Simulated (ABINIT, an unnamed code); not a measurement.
# Quasiparticle gap of TaAlO4 (Cmmm) in ABINIT

How does a plane-wave GW calculation on TaAlO4 (Cmmm) run from the first input to the gap?

Program: ABINIT 10.8.3. Level of theory: LDA and many-body steps on it, plane waves. Results are calculated unless marked as measured.

## 1. Set-up

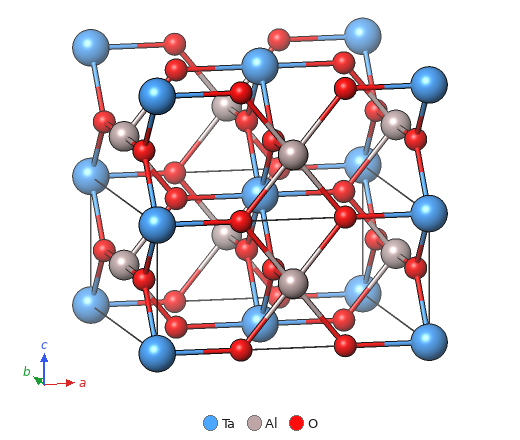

The starting structure, seen slightly off an axis (tantalum blue, aluminium light grey, oxygen red). 1×1×2 cells are drawn. This picture shows the conventional cell, with its axes. Some periodic images of atoms are drawn too.

The cell and positions are those that the Materials Project relaxed with its own functionals (PBE, PBE+U or r2SCAN), kept fixed. Spin-orbit coupling is left out unless a step names it.

## 2. Ground state

This step: ABINIT 10.8.3; DFT, LDA, plane waves, norm-conserving pseudopotentials.

The ground-state density comes first.

Input file run.abi:

```
acell 3*1.0 Angstrom
rprim 
  3.224356000000 -3.279989000000 0.000000000000
  3.224356000000 3.279989000000 0.000000000000
  0.000000000000 0.000000000000 3.013948000000
ntypat 3
znucl 73 13 8
natom 6
typat 1 2 3 3 3 3
xred 
  0.000000000000 0.000000000000 0.000000000000
  0.500000000000 0.500000000000 0.500000000000
  0.691802000000 0.691802000000 0.000000000000
  0.798437000000 0.201563000000 0.500000000000
  0.201563000000 0.798437000000 0.500000000000
  0.308198000000 0.308198000000 0.000000000000
pp_dirpath "pseudos"
pseudos "Ta.upf, Al.upf, O.upf"
ecut 36
ngkpt 4 4 6
nshiftk 1
shiftk 0 0 0
kptopt 1
chksymbreak 0
nband 27
occopt 1
tolvrs 1e-10
nstep 60
prtwf 0
optforces 0
optstress 0
indata_prefix "in"
outdata_prefix "out"
tmpdata_prefix "tmp"
```

On the command line:

```bash
OMP_NUM_THREADS=1 mpirun -n 4 abinit run.abi > log
```

Numbers of over 12 decimals in the logs are rounded to 6 here.

Log:

```text
.Version 10.8.3 of ABINIT. v10.8.2 released Aug 2026.

 Symmetries : space group Cm m m (# 65); Bravais oC (1-face-center ortho.)
================================================================================
 Values of the parameters that define the memory need of the present run
     intxc =       0    ionmov =       0      iscf =       7    lmnmax =       8
     lnmax =       8     mgfft =      48  mpssoang =       4    mqgrid =    3001
     natom =       6  nloc_mem =       1    nspden =       1   nspinor =       1
    nsppol =       1      nsym =       8    n1xccc =    2501    ntypat =       3
    occopt =       1   xclevel =       1
-    mband =          27        mffmem =           1         mkmem =           7
       mpw =        4459          nfft =       73728          nkpt =          28
================================================================================
  Rough estimation (10% accuracy) of disk space for files :
================================================================================

--------------------------------------------------------------------------------
------------- Echo of variables that govern the present computation ------------
--------------------------------------------------------------------------------
 -outvars: echo values of preprocessed input variables --------
            acell      1.8897261259E+00  1.8897261259E+00  1.8897261259E+00 Bohr

      chksymbreak           0
             ecut      3.60000000E+01 Hartree
-          fftalg         312

              ixc       -1012
              kpt      0.00000000E+00  0.00000000E+00  0.00000000E+00
                       2.50000000E-01  0.00000000E+00  0.00000000E+00
                       5.00000000E-01  0.00000000E+00  0.00000000E+00
                       2.50000000E-01  2.50000000E-01  0.00000000E+00
                       5.00000000E-01  2.50000000E-01  0.00000000E+00
                      -2.50000000E-01  2.50000000E-01  0.00000000E+00
                       5.00000000E-01  5.00000000E-01  0.00000000E+00
                       0.00000000E+00  0.00000000E+00  1.66666667E-01
                       2.50000000E-01  0.00000000E+00  1.66666667E-01
   [... 17 further rows ...]
                      -2.50000000E-01  2.50000000E-01  5.00000000E-01
                       5.00000000E-01  5.00000000E-01  5.00000000E-01
         kptrlatt        4    0    0      0    4    0      0    0    6
          kptrlen      3.41732177E+01
P           mkmem           7
            natom           6
            nband          27
            ngfft          48      48      32
             nkpt          28
            nstep          60
             nsym           8
           ntypat           3
              occ      2.000000  2.000000  2.000000  2.000000  2.000000  2.000000
                       2.000000  2.000000  2.000000  2.000000  2.000000  2.000000
                       2.000000  2.000000  2.000000  2.000000  2.000000  2.000000
                       2.000000  2.000000  0.000000  0.000000  0.000000  0.000000
[...]
optforces           0
        optstress           0
            prtwf           0
            rprim      3.2243560000E+00 -3.2799890000E+00  0.0000000000E+00
[...]
spgroup          65

           tolvrs      1.00000000E-10

             xred      0.0000000000E+00  0.0000000000E+00  0.0000000000E+00
[...]
znucl       73.00000   13.00000    8.00000

================================================================================

 chkinp: Checking input parameters for consistency.

================================================================================
== DATASET  1 ==================================================================
-   mpi_nproc: 4, omp_nthreads: 1 (-1 if OMP is not activated)

--- !DatasetInfo
iteration_state: {dtset: 1, }
dimensions: {natom: 6, nkpt: 28, mband: 27, nsppol: 1, nspinor: 1, nspden: 1, mpw: 4459, }
cutoff_energies: {ecut:  36.0, pawecutdg:  -1.0, }
electrons: {nelect:   4.00000000E+01, charge:   0.00000000E+00, occopt:   1.00000000E+00, tsmear:   1.00000000E-02, }

 Real(R)+Recip(G) space primitive vectors, cartesian coordinates (Bohr,Bohr^-1):
 R(1)=  6.0931498 -6.1982809  0.0000000  G(1)=  0.0820594 -0.0806675  0.0000000
 R(2)=  6.0931498  6.1982809  0.0000000  G(2)=  0.0820594  0.0806675  0.0000000
 R(3)=  0.0000000  0.0000000  5.6955363  G(3)=  0.0000000  0.0000000  0.1755761
 Unit cell volume ucvol=  4.3020725E+02 bohr^3
 Angles (23,13,12)=  9.00000000E+01  9.00000000E+01  9.09801013E+01 degrees

 getcut: wavevector=  0.0000  0.0000  0.0000  ngfft=  48  48  32
         ecut(hartree)=     36.000   => boxcut(ratio)=   2.04496

--- Pseudopotential description ------------------------------------------------
- Ta Generated using ONCVPSP code by D. R. Hamann
- 73.00000  13.00000  180309                  znucl, zion, pspdat
12 -1012 3 -1 1432                            pspcod,pspxc,lmax,lloc,mmax
     nproj     2     2     2     2
  pspatm : epsatm=   21.65286212
         --- l  ekb(1:nproj) -->
[...]
pspatm: atomic psp has been read  and splines computed

- Al Generated using ONCVPSP code by D. R. Hamann
- 13.00000   3.00000  180309                  znucl, zion, pspdat
12 -1012 2 -1 1854                            pspcod,pspxc,lmax,lloc,mmax
     nproj     2     2     2     0
  pspatm : epsatm=    0.57439143
         --- l  ekb(1:nproj) -->
[...]
pspatm: atomic psp has been read  and splines computed

- O Generated using ONCVPSP code by D. R. Hamann
-  8.00000   6.00000  201201                  znucl, zion, pspdat
12 -1012 2 -1 926                             pspcod,pspxc,lmax,lloc,mmax
     nproj     2     2     1     0
  pspatm : epsatm=    6.27558587
         --- l  ekb(1:nproj) -->
[...]
2   -1.033686
 pspatm: atomic psp has been read  and splines computed

   1.89318388E+03                                ecore*ucvol(ha*bohr**3)
--------------------------------------------------------------------------------

_setup2: Arith. and geom. avg. npw (full set) are    4438.281    4438.268

================================================================================

--- !BeginCycle
iteration_state: {dtset: 1, }
solver: {iscf: 7, nstep: 60, nline: 4, wfoptalg: 0, }
tolerances: {tolvrs: 1.00E-10, }

     iter   Etot(hartree)      deltaE(h)  residm     vres2
 ETOT  1  -133.29444895521    -1.333E+02 1.336E-01 1.783E+03
 ETOT  2  -132.41358872311     8.809E-01 7.439E-02 5.030E+03
 ETOT  3  -133.87103628317    -1.457E+00 2.245E-02 1.891E+02
 ETOT  4  -133.88565980769    -1.462E-02 2.084E-02 9.359E+01
 ETOT  5  -133.89441473651    -8.755E-03 1.340E-02 3.118E+01
 ETOT  6  -133.90019680857    -5.782E-03 9.750E-03 5.253E-01
 ETOT  7  -133.90033106929    -1.343E-04 2.296E-03 7.893E-03
 ETOT  8  -133.90033215199    -1.083E-06 1.417E-03 1.496E-03
 ETOT  9  -133.90033275813    -6.061E-07 2.929E-03 3.853E-05
 ETOT 10  -133.90033276352    -5.392E-09 1.341E-03 1.581E-06
 ETOT 11  -133.90033276374    -2.250E-10 2.411E-03 8.294E-09
 ETOT 12  -133.90033276374    -9.948E-13 7.856E-04 2.059E-11

 At SCF step   12       vres2   =  2.06E-11 < tolvrs=  1.00E-10 =>converged.

--- !ResultsGS
iteration_state: {dtset: 1, }
comment   : Summary of ground state results
lattice_vectors:
- [  6.0931498,  -6.1982809,   0.0000000, ]
- [  6.0931498,   6.1982809,   0.0000000, ]
- [  0.0000000,   0.0000000,   5.6955363, ]
lattice_lengths: [   8.69167,    8.69167,    5.69554, ]
lattice_angles: [ 90.000,  90.000,  90.980, ] # degrees, (23, 13, 12)
lattice_volume:   4.3020725E+02
convergence: {deltae: -9.948E-13, res2:  2.059E-11, residm:  7.856E-04, diffor:  0.000E+00, }
etotal    :  -1.33900333E+02
entropy   :   0.00000000E+00
fermie    :   2.06010108E-01
cartesian_stress_tensor: null
pressure_GPa: null
xred      :
- [  0.0000E+00,   0.0000E+00,   0.0000E+00, Ta]
- [  5.0000E-01,   5.0000E-01,   5.0000E-01, Al]
- [  6.9180E-01,   6.9180E-01,   0.0000E+00,  O]
- [  7.9844E-01,   2.0156E-01,   5.0000E-01,  O]
- [  2.0156E-01,   7.9844E-01,   5.0000E-01,  O]
- [  3.0820E-01,   3.0820E-01,   0.0000E+00,  O]
cartesian_forces: null
force_length_stats: {min: null, max: null, mean: null, }

 Integrated electronic density in atomic spheres:
 ------------------------------------------------
 Atom  Sphere_radius  Integrated_density
[...]
================================================================================

 ----iterations are completed or convergence reached----

 Mean square residual over all n,k,spin=   20.751E-07; max=  78.564E-05
 reduced coordinates (array xred) for    6 atoms
[...]
0.691802000000      0.691802000000      0.000000000000
       0.798437000000      0.201563000000      0.500000000000
       0.201563000000      0.798437000000      0.500000000000
       0.308198000000      0.308198000000      0.000000000000
 rms dE/dt=  0.0000E+00; max dE/dt=  0.0000E+00; dE/dt below (all hartree)
    1       0.000000000000      0.000000000000      0.000000000000
    2       0.000000000000      0.000000000000      0.000000000000
    3       0.000000000000      0.000000000000      0.000000000000
    4       0.000000000000      0.000000000000      0.000000000000
    5       0.000000000000      0.000000000000      0.000000000000
    6       0.000000000000      0.000000000000      0.000000000000

 cartesian coordinates (angstrom) at end:
    1      0.000000     0.000000     0.000000
    2      3.224356     0.000000     1.506974
    3      4.461232     0.000000     0.000000
    4      3.224356    -1.957740     1.506974
    5      3.224356     1.957740     1.506974
    6      1.987480     0.000000     0.000000
 length scales=  1.889726125908  1.889726125908  1.889726125908 bohr
              =  1.000000000000  1.000000000000  1.000000000000 angstroms
 prteigrs : about to open file out_EIG
 Fermi (or HOMO) energy (hartree) =   0.20601   Average Vxc (hartree)=  -0.43499
 Eigenvalues (hartree) for nkpt=  28  k points:
 kpt#   1, nband= 27, wtk=  0.01042, kpt=  0.0000  0.0000  0.0000 (reduced coord)
  -2.29798   -1.07025   -1.06338   -1.06248   -0.48180   -0.41541   -0.40815   -0.37815
  -0.05854    0.01542    0.01570    0.02163    0.05679    0.10017    0.11018    0.12932
   0.15939    0.18623    0.18704    0.20601    0.26904    0.35367    0.38065    0.40975
   0.50853    0.51942    0.52532
 prteigrs : prtvol=0 or 1, do not print more k-points.

--- !EnergyTerms
iteration_state     : {dtset: 1, }
comment             : Components of total free energy in Hartree
kinetic             :  6.23378981972620E+01
hartree             :  3.00348977151323E+01
xc                  : -3.23521965484107E+01
Ewald energy        : -9.36141157945451E+01
psp_core            :  4.40063219848270E+00
local_psp           : -9.87299645671011E+01
non_local_psp       : -5.97748396456364E+00
total_energy        : -1.33900332763744E+02
total_energy_eV     : -3.64361367329961E+03
band_energy         : -1.23010032821476E+01

== END DATASET(S) ==============================================================
================================================================================

 -outvars: echo values of variables after computation  --------
           etotal     -1.3390033276E+02
            nband          27
             nkpt          28
          spgroup          65
 [... the other variables as echoed above ...]

 Calculation completed.
```

It took 37 s on 4 MPI ranks of Intel Xeon Platinum 8488C (Sapphire Rapids), shared host; peak memory 0.41 GiB; 2.5 min of CPU time.

This step gave:

```
total energy               : -3643.6137 eV
gap                        : 1.715 eV
k of the valence top       : 0, 0, 0
k of the conduction bottom : 0, 0, 0
least direct gap           : 1.715 eV
```

The gap is direct, at Γ.

(Continued in part 2 of 3.)

[Paths, hosts, dates, memory and timing lines, banners, echoed tables and standing remarks are left out of the program output.]

[Logs are printed without paths, hosts, clocks, repeated set-up lines and the standing remarks that a program may print on its own settings, such as how far it seeks lower states.]

[Runs of the session that timed out or met a known fault of the program may be left out.]

[Hosts, paths, dates, database ids (printed as entryN), source tags and the programs' standing remarks are cut or masked in the printed files.]

[G0W0 gaps are taken among the corrected bands and points alone; a level outside them can change the order at an edge.]

[Where the unnamed code stands beside ABINIT at settings called matched, ABINIT's density can come from a denser mesh and the files from another edition; pairs whose starting gaps differed by over 0.03 eV were left out, so agreement reads better than it is.]
